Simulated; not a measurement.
# Phonon dispersion of Ag by LDA, PBEsol and PBE

Silver (Ag) in the cubic space group Fm3̄m. Each set was computed at the lattice constants that its functional gives at zero pressure. All runs share their settings: phonons by linear response on a 4 × 4 × 4 mesh of wavevectors (a plane-wave cutoff of 420 eV and 24 × 24 × 24 k-points).

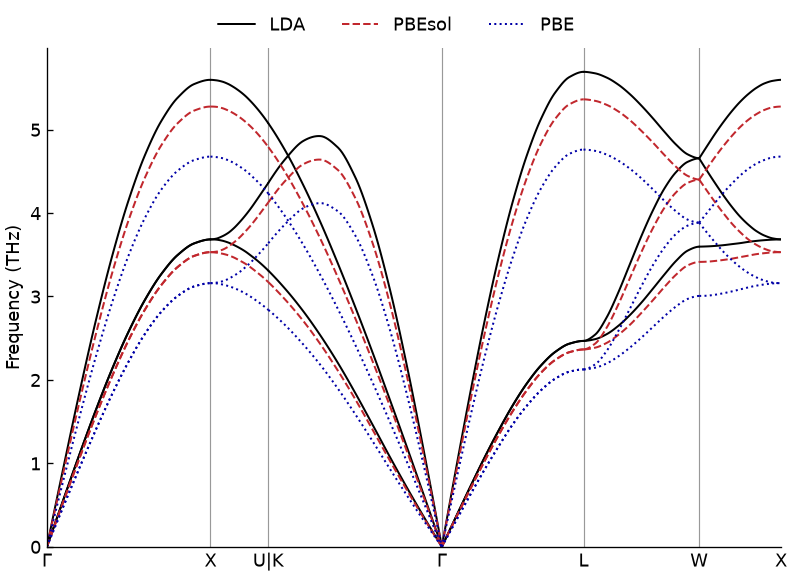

| functional | lattice constants | highest frequency on the path |
| --- | --- | --- |
| LDA | a = 4.001 Å | 5.69 THz |
| PBEsol | a = 4.054 Å | 5.36 THz |
| PBE | a = 4.147 Å | 4.76 THz |

LDA has the smallest cell and the highest top frequency, PBE the largest cell and the lowest: 11.4 % more volume goes with a top frequency 16.4 % lower. At X the lowest branch lies at 3.68 THz (LDA), 3.53 THz (PBEsol) and 3.16 THz (PBE).

Run times and hardware (DFPT phonons, Ag, 1 atom, k-mesh 24×24×24, cutoff 420 eV, q-mesh 4×4×4), on shared hosts:

| level | hardware | wall time |
| --- | --- | --- |
| LDA | 4 threads of Arm Neoverse V2 | 5.2 min |
| PBEsol | 4 threads of Arm Neoverse V2 | 5.3 min |
| PBE | 4 threads of AMD EPYC 7R43 (Zen 3) | 5.7 min |
